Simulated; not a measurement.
# Run report: CrCuO$_{4}$, single-point calculation (part 1 of 2)

System: CrCuO$_{4}$ (12 atoms in the cell).
Method: DFT PBE+U+D3(BJ), scalar-relativistic, plane waves, PAW, Ueff = 4 eV on Cu d, spin-polarised.

The structure derives from a Materials Project entry. Figures and captions count atoms from 1; the log counts them from 0 in places.

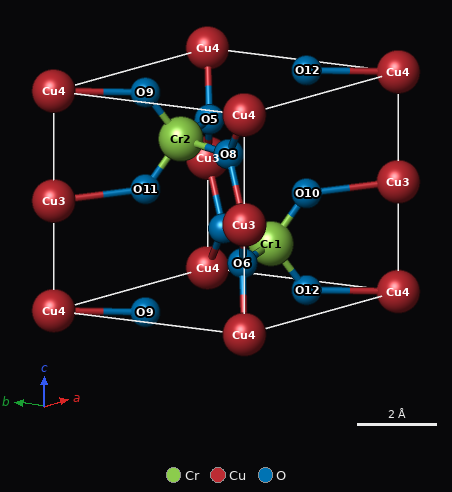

Figure 1. The input geometry (ball-and-stick view of the cell of the calculation, seen at an oblique angle; atoms are numbered from 1 in the order of the input).

## The input
```yaml
crystal:
  lattice:
    - [2.7245738818, -4.4721950425, 0.0]
    - [2.7245738818, 4.4721950425, 0.0]
    - [0.0, 0.0, 5.9228924135]
  atoms:
    - { symbol: Cr, position: [0.6309538352, 0.3690461648, 0.25] }
    - { symbol: Cr, position: [0.3690461648, 0.6309538352, 0.75] }
    - { symbol: Cu, position: [0.0, 0.0, 0.5], spin: 1.0 }
    - { symbol: Cu, position: [0.0, 0.0, 0.0], spin: -1.0 }
    - { symbol: O, position: [0.740605074, 0.78045689, 0.75] }
    - { symbol: O, position: [0.259394926, 0.21954311, 0.25] }
    - { symbol: O, position: [0.78045689, 0.740605074, 0.25] }
    - { symbol: O, position: [0.21954311, 0.259394926, 0.75] }
    - { symbol: O, position: [0.2662102083, 0.7337897917, 0.970206729] }
    - { symbol: O, position: [0.7337897917, 0.2662102083, 0.470206729] }
    - { symbol: O, position: [0.2662102083, 0.7337897917, 0.529793271] }
    - { symbol: O, position: [0.7337897917, 0.2662102083, 0.029793271] }
basis:
  ecutwfc: 420
  ecutrho_ratio: 4
kpoints:
  mp_grid: { grid: [3, 3, 3] }
hamiltonian:
  xc: pbe
  hubbard: { sites: [{ species: Cu, l: d, u_eff: 4.0 }] }
  dispersion: d3bj
scf:
  occupations: { method: gaussian, width: 0.05 }
output:
  forces: true
  stress: true
  eigenvalues: true
  populations: true
  hubbard: { sites: [{ species: Cu, l: d }] }
magnetization:
  spin_polarized: true
```

Hardware: 8 threads of Intel Xeon @ 2.10GHz (Emerald Rapids), 189 GiB of memory available, shared host.

Launched with:
```bash
dft run input.yaml --threads 8 --pin off --max-ram 22528MiB --backend cpu --events-out ev --progress --plain --runs-dir out
```

## The program's output
```
Cr: projections on atomic orbitals take those of the free atom [Ne] 3s2 3p6 3d5 4s1, of charge +0.00 (hamiltonian.pseudopotentials.projection_atoms); the dataset's partial waves leave at most 7.0e-7 of an orbital's norm unspanned inside its sphere
Cu: projections on atomic orbitals take those of the free atom [Ne] 3s2 3p6 3d10 4s1, of charge +0.00 (hamiltonian.pseudopotentials.projection_atoms); the dataset's partial waves leave at most 2.0e-6 of an orbital's norm unspanned inside its sphere
O: projections on atomic orbitals take those of the free atom [He] 2s2 2p4, of charge +0.00 (hamiltonian.pseudopotentials.projection_atoms); the dataset's partial waves leave at most 1.9e-8 of an orbital's norm unspanned inside its sphere
Engine: dft, x86_64-unknown-linux-gnu
Pseudopotentials: kind: paw
Pseudopotential: Cr, paw, valence charge 14, recommended cutoff 420 eV (normal), Cr.paw
Pseudopotential: Cu, paw, valence charge 19, recommended cutoff 420 eV (normal), Cu.paw
Pseudopotential: O, paw, valence charge 6, recommended cutoff 420 eV (normal), O.paw
Functional definition: PBE
  parameter kappa = 0.804
  parameter beta = 0.06672455060314922
  exchange = pbe_x(kappa = kappa, mu = beta*pi^2/3)
  correlation = pbe_c(beta = beta)
Crystal: 12 atoms, lattice volume = 144.339 Å³
Basis set: ecut = 420 eV, 2813 PW (Γ), exchange–correlation on 72×72×80 points (8 copies of the dense FFT grid, shifted against one another)
Bands: 70, of which v1, the nominal top of the filled ones, is band 57 counted from 1 (56 counted from 0)
Symmetry: 4 space group operations
Space group: C2/m (ITA 12), of the structure as read, at distance tolerance 5.2e-5 Å
Magnetic group: BNS 63.463 (UNI 561), of the structure as read, at distance tolerance 5.2e-5 Å
k-points: 10 of 27
Non-local potential: Cr, projectors of the file, l = 0: 3, l = 1: 2, l = 2: 3, l = 3: 1
Non-local potential: Cu, projectors of the file, l = 0: 3, l = 1: 2, l = 2: 3, l = 3: 1
Non-local potential: O, projectors of the file, l = 0: 2, l = 1: 2, l = 2: 1
PAW form: soft (Blöchl's): semilocal exchange-correlation on the pseudo side does not see the compensation charge
PAW one-centre angular grid: Cr, 590 points (default); XC on 64 Gauss nodes
PAW one-centre angular grid: Cu, 590 points (default); XC on 64 Gauss nodes
PAW one-centre angular grid: O, 110 points (default); XC on 64 Gauss nodes
Initial density: superposition of atomic densities (chi_scale 0.1, normalization cell, long waves kept (reshape's long-wave potential 0.07 eV rms))
Starting moments: Σ|m| = 2 μB on 2 of 12 sites
Starting magnetic order: altermagnet, d-wave, planar spin-momentum locking; spin-degenerate planes through Γ normal to [0 0 1], [1 -1 0] of the run's lattice
Initial wavefunctions: pseudopotential atomic-orbital guess
Functional: x = pbe(κ = 0.804, μ = 0.2195149727645171), c = pbe(β = 0.06672455060314922)
SCF iter   1: F=—  HF=-24543.437325 eV  |F-HF|=—  |Δ(HF+E_count)|=         —  Δρ=7.57e-2 (↑7.57e-2 ↓7.57e-2)  dr2=2.04e1  dr2_m=2.82e0  M=0.000 μB ∫|m|=0.790 μB  β_m=0.30  ethr=3.10e-3  ⟨swp⟩=5.5  Hψ=4584  notcnv=0  defer=60
preconditioner: auto → Kerker (q_TF=auto, 2.623 Å⁻¹)  [metal: Δε(μ)=0.039 eV  Ē_g=10.547 eV  σ=0.050 eV  W_gap=0.42  n_scr=44 (ndim 8)  ℏωp=28.0 eV  f_vac=0.054  D(μ)=12.46/eV (n_scr^D=148)]
spin=Collinear: Kerker preconditioning applied to the charge; magnetization (m = ρ↑ − ρ↓) channel mixes plain (no charge-response kernel on spin).
SCF iter   2: F=—  HF=-24541.404993 eV  |F-HF|=—  |Δ(HF+E_count)|=    2.03e0  Δρ=2.97e-2 (↑2.97e-2 ↓2.97e-2)  dr2=2.09e0  dr2_m=4.38e-1  M=-0.000 μB ∫|m|=1.417 μB  β_m=0.30  ethr=3.10e-3  ⟨swp⟩=3.0  Hψ=2826  notcnv=0  defer=158
preconditioner: auto → Resta (q_TF=auto, 2.623 Å⁻¹)  ε∞=9.4  [insulator: Δε(μ)=0.201 eV  Ē_g=9.629 eV  σ=0.050 eV  W_gap=1.00  n_scr=44 (ndim 8)  ℏωp=28.0 eV  f_vac=0.057  D(μ)=0.06/eV (n_scr^D=0)  ε∞_Penn≈9.4]
spin=Collinear: Resta preconditioning applied to the charge; magnetization (m = ρ↑ − ρ↓) channel mixes plain (no charge-response kernel on spin).
SCF iter   3: F=—  HF=-24541.546401 eV  |F-HF|=—  |Δ(HF+E_count)|=   1.41e-1  Δρ=2.09e-2 (↑2.09e-2 ↓2.09e-2)  dr2=1.19e0  dr2_m=1.53e-1  M=-0.000 μB ∫|m|=1.551 μB  β_m=0.30  ethr=1.84e-3  ⟨swp⟩=2.1  Hψ=1914  notcnv=0  defer=156
SCF iter   4: F=—  HF=-24541.766266 eV  |F-HF|=—  |Δ(HF+E_count)|=   2.20e-1  Δρ=1.25e-2 (↑1.25e-2 ↓1.25e-2)  dr2=4.00e-1  dr2_m=5.96e-2  M=0.000 μB ∫|m|=1.643 μB  β_m=1.00  ethr=1.04e-3  ⟨swp⟩=2.3  Hψ=2186  notcnv=0  defer=156
SCF iter   5: F=—  HF=-24542.014227 eV  |F-HF|=—  |Δ(HF+E_count)|=   2.48e-1  Δρ=6.82e-3 (↑6.82e-3 ↓6.82e-3)  dr2=1.16e-1  dr2_m=2.25e-2  M=0.000 μB ∫|m|=1.782 μB  β_m=1.00  ethr=3.51e-4  ⟨swp⟩=2.5  Hψ=2486  notcnv=0  defer=156
SCF iter   6: F=—  HF=-24542.129081 eV  |F-HF|=—  |Δ(HF+E_count)|=   1.15e-1  Δρ=6.44e-3 (↑6.44e-3 ↓6.44e-3)  dr2=1.59e-1  dr2_m=8.10e-3  M=0.000 μB ∫|m|=1.831 μB  β_m=1.00  ethr=1.02e-4  ⟨swp⟩=2.0  Hψ=1520  notcnv=0  defer=156
SCF iter   7: F=—  HF=-24542.195086 eV  |F-HF|=—  |Δ(HF+E_count)|=   6.60e-2  Δρ=4.97e-3 (↑4.97e-3 ↓4.96e-3)  dr2=6.17e-2  dr2_m=4.17e-3  M=0.000 μB ∫|m|=1.799 μB  β_m=0.30  ethr=1.02e-4  ⟨swp⟩=2.0  Hψ=2488  notcnv=0  defer=156
SCF iter   8: F=—  HF=-24542.209901 eV  |F-HF|=—  |Δ(HF+E_count)|=   1.48e-2  Δρ=1.28e-3 (↑1.28e-3 ↓1.28e-3)  dr2=2.52e-3  dr2_m=7.31e-4  M=0.000 μB ∫|m|=1.833 μB  β_m=1.00  ethr=5.42e-5  ⟨swp⟩=2.0  Hψ=2864  notcnv=0  defer=156
SCF iter   9: F=—  HF=-24542.243662 eV  |F-HF|=—  |Δ(HF+E_count)|=   3.38e-2  Δρ=1.23e-3 (↑1.23e-3 ↓1.23e-3)  dr2=3.68e-3  dr2_m=1.13e-3  M=0.000 μB ∫|m|=1.846 μB  β_m=1.00  ethr=2.21e-6  ⟨swp⟩=2.0  Hψ=2436  notcnv=0  defer=156
SCF iter  10: F=—  HF=-24542.262243 eV  |F-HF|=—  |Δ(HF+E_count)|=   1.86e-2  Δρ=1.17e-3 (↑1.17e-3 ↓1.17e-3)  dr2=4.74e-3  dr2_m=4.34e-4  M=0.000 μB ∫|m|=1.853 μB  β_m=1.00  ethr=2.21e-6  ⟨swp⟩=2.0  Hψ=2384  notcnv=0  defer=156
SCF iter  11: F=—  HF=-24542.273348 eV  |F-HF|=—  |Δ(HF+E_count)|=   1.11e-2  Δρ=6.64e-4 (↑6.64e-4 ↓6.64e-4)  dr2=1.60e-3  dr2_m=1.33e-4  M=0.000 μB ∫|m|=1.856 μB  β_m=1.00  ethr=2.21e-6  ⟨swp⟩=2.0  Hψ=2064  notcnv=0  defer=156
SCF iter  12: F=—  HF=-24542.280540 eV  |F-HF|=—  |Δ(HF+E_count)|=   7.19e-3  Δρ=6.16e-4 (↑6.16e-4 ↓6.16e-4)  dr2=1.29e-3  dr2_m=1.45e-4  M=0.000 μB ∫|m|=1.860 μB  β_m=1.00  ethr=1.40e-6  ⟨swp⟩=2.0  Hψ=1904  notcnv=0  defer=156
SCF iter  13: F=—  HF=-24542.285235 eV  |F-HF|=—  |Δ(HF+E_count)|=   4.69e-3  Δρ=6.61e-4 (↑6.61e-4 ↓6.61e-4)  dr2=1.73e-3  dr2_m=1.84e-5  M=0.000 μB ∫|m|=1.857 μB  β_m=0.30  ethr=1.13e-6  ⟨swp⟩=3.0  Hψ=2432  notcnv=0  defer=156
SCF iter  14: F=—  HF=-24542.287948 eV  |F-HF|=—  |Δ(HF+E_count)|=   2.71e-3  Δρ=9.32e-4 (↑9.32e-4 ↓9.32e-4)  dr2=2.44e-3  dr2_m=4.75e-4  M=0.000 μB ∫|m|=1.868 μB  β_m=1.00  ethr=1.13e-6  ⟨swp⟩=2.0  Hψ=2666  notcnv=0  defer=156
SCF iter  15: F=—  HF=-24542.290240 eV  |F-HF|=—  |Δ(HF+E_count)|=   2.29e-3  Δρ=1.12e-3 (↑1.12e-3 ↓1.12e-3)  dr2=5.38e-3  dr2_m=1.70e-4  M=0.000 μB ∫|m|=1.872 μB  β_m=0.30  ethr=1.13e-6  ⟨swp⟩=1.4  Hψ=1490  notcnv=0  defer=156
Mixer restart at iter 15: flushing history
spin-set hold released at iteration 15 (site moments' squared step at or under half its running peak, from the soft ceiling on): the magnetisation degrees of freedom join the quasi-Newton model from the next iteration; the mixer history was flushed
SCF iter  16: F=—  HF=-24542.291099 eV  |F-HF|=—  |Δ(HF+E_count)|=   8.59e-4  Δρ=4.32e-4 (↑4.32e-4 ↓4.32e-4)  dr2=9.92e-4  dr2_m=5.35e-5  M=0.000 μB ∫|m|=1.871 μB  β_m=0.46  ethr=1.13e-6  ⟨swp⟩=2.0  Hψ=2382  notcnv=0  defer=156
SCF iter  17: F=—  HF=-24542.292494 eV  |F-HF|=—  |Δ(HF+E_count)|=   1.40e-3  Δρ=7.24e-4 (↑7.24e-4 ↓7.24e-4)  dr2=1.90e-3  dr2_m=2.19e-4  M=0.000 μB ∫|m|=1.875 μB  β_m=0.49  ethr=8.70e-7  ⟨swp⟩=2.0  Hψ=2340  notcnv=0  defer=156
SCF iter  18: F=—  HF=-24542.292524 eV  |F-HF|=—  |Δ(HF+E_count)|=   2.90e-5  Δρ=2.87e-4 (↑2.87e-4 ↓2.87e-4)  dr2=3.65e-4  dr2_m=4.14e-5  M=0.000 μB ∫|m|=1.876 μB  β_m=0.50  ethr=8.70e-7  ⟨swp⟩=2.1  Hψ=2364  notcnv=0  defer=156
SCF iter  19: F=—  HF=-24542.292501 eV  |F-HF|=—  |Δ(HF+E_count)|=   2.29e-5  Δρ=1.93e-4 (↑1.93e-4 ↓1.92e-4)  dr2=1.59e-4  dr2_m=9.55e-6  M=0.000 μB ∫|m|=1.875 μB  β_m=0.53  ethr=3.21e-7  ⟨swp⟩=2.0  Hψ=1828  notcnv=0  defer=156
SCF iter  20: F=—  HF=-24542.292518 eV  |F-HF|=—  |Δ(HF+E_count)|=   1.76e-5  Δρ=9.03e-5 (↑9.03e-5 ↓9.03e-5)  dr2=3.80e-5  dr2_m=7.74e-7  M=0.000 μB ∫|m|=1.875 μB  β_m=0.65  ethr=1.40e-7  ⟨swp⟩=2.0  Hψ=1586  notcnv=0  defer=156
SCF iter  21: F=—  HF=-24542.292528 eV  |F-HF|=—  |Δ(HF+E_count)|=   1.01e-5  Δρ=4.18e-5 (↑4.18e-5 ↓4.18e-5)  dr2=6.72e-6  dr2_m=3.96e-8  M=0.000 μB ∫|m|=1.874 μB  β_m=0.74  ethr=3.34e-8  ⟨swp⟩=2.0  Hψ=1902  notcnv=0  defer=156
SCF iter  22: F=—  HF=-24542.292528 eV  |F-HF|=—  |Δ(HF+E_count)|=   1.67e-7  Δρ=9.16e-6 (↑9.14e-6 ↓9.16e-6)  dr2=4.73e-7  dr2_m=4.25e-8  M=0.000 μB ∫|m|=1.874 μB  β_m=0.76  ethr=5.90e-9  ⟨swp⟩=2.0  Hψ=1902  notcnv=0  defer=156
SCF iter  23: F=—  HF=-24542.292528 eV  |F-HF|=—  |Δ(HF+E_count)|=   5.94e-8  Δρ=5.04e-6 (↑5.04e-6 ↓5.02e-6)  dr2=1.66e-7  dr2_m=4.50e-9  M=0.000 μB ∫|m|=1.874 μB  β_m=0.88  ethr=4.15e-10  ⟨swp⟩=2.1  Hψ=1865  notcnv=0  defer=156
iter 24 met the thresholds in force, and the SCF goes on: an eigenvalue changes by 0.58 meV, over its tolerance of 0.50 meV (output.eigenvalues, Limitations)
SCF iter  24: F=-24542.292528 eV  HF=-24542.292528 eV  |F-HF|=1.38e-8  |Δ(HF+E_count)|=   3.81e-8  Δρ=2.23e-6 (↑2.17e-6 ↓2.23e-6)  dr2=3.04e-8  dr2_m=1.62e-10  M=0.000 μB ∫|m|=1.874 μB  β_m=0.89  ethr=8.77e-11  ⟨swp⟩=9.8  Hψ=5290  notcnv=0
iter 25 met the thresholds in force, and the SCF goes on: an eigenvalue changes by 0.99 meV, over its tolerance of 0.50 meV (output.eigenvalues, Limitations)
SCF iter  25: F=-24542.292528 eV  HF=-24542.292528 eV  |F-HF|=3.46e-8  |Δ(HF+E_count)|=   1.02e-8  Δρ=3.48e-6 (↑3.09e-6 ↓3.48e-6)  dr2=3.56e-8  dr2_m=3.16e-9  M=0.000 μB ∫|m|=1.874 μB  β_m=1.00  ethr=2.67e-11  ⟨swp⟩=2.0  Hψ=4049  notcnv=0
Mixer restart at iter 25: flushing history
SCF iter  26: F=-24542.292528 eV  HF=-24542.292528 eV  |F-HF|=8.55e-7  |Δ(HF+E_count)|=   1.33e-7  Δρ=1.39e-5 (↑1.25e-5 ↓1.39e-5)  dr2=7.82e-7  dr2_m=2.49e-8  M=0.000 μB ∫|m|=1.874 μB  β_m=1.00  ethr=2.67e-11  ⟨swp⟩=3.0  Hψ=2545  notcnv=0  κ⁻¹=1.0e0(r=1)
SCF iter  27: F=-24542.292528 eV  HF=-24542.292528 eV  |F-HF|=1.81e-7  |Δ(HF+E_count)|=   1.21e-7  Δρ=5.32e-6 (↑5.31e-6 ↓5.32e-6)  dr2=1.88e-7  dr2_m=1.46e-10  M=0.000 μB ∫|m|=1.874 μB  β_m=1.00  ethr=2.67e-11  ⟨swp⟩=3.0  Hψ=2514  notcnv=0  κ⁻¹=4.3e-2(r=2)
SCF iter  28: F=-24542.292528 eV  HF=-24542.292528 eV  |F-HF|=1.26e-9  |Δ(HF+E_count)|=   1.74e-8  Δρ=7.52e-7 (↑6.11e-7 ↓7.52e-7)  dr2=1.93e-9  dr2_m=1.27e-10  M=0.000 μB ∫|m|=1.874 μB  ethr=2.67e-11  ⟨swp⟩=3.0  Hψ=3403  notcnv=0
SCF 1 converged in 28 iterations: F = -24542.292528 eV  dr2 = 1.93e-9
  greatest PAW one-centre occupation: 1.000 electrons in one spin orbital (limit 2), on the Cr atom at site 1 (counted from 0), in its partial waves of l = 0
```

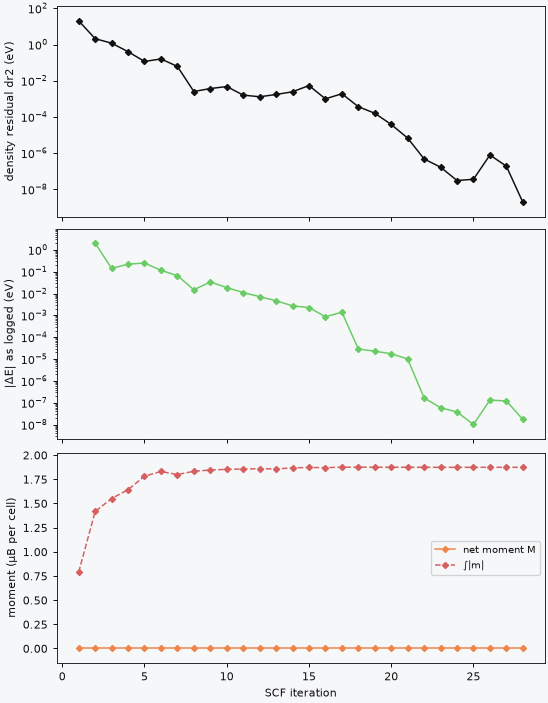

Figure 2. Convergence of the self-consistent field: density residual dr2, size of the energy change and magnetic moment against the SCF iteration. The residual falls unevenly and jumps up by a factor of two or more 2 times on the way down. The net moment stays at 0.0 μB per cell.

The PBE+U+D3(BJ) single point behind this (12 atoms in its input) needed 18 s (wall time) on 8 threads of Intel Xeon at 2.1 GHz (Emerald Rapids). The machine was shared, so the time is rough. The program was a development build.
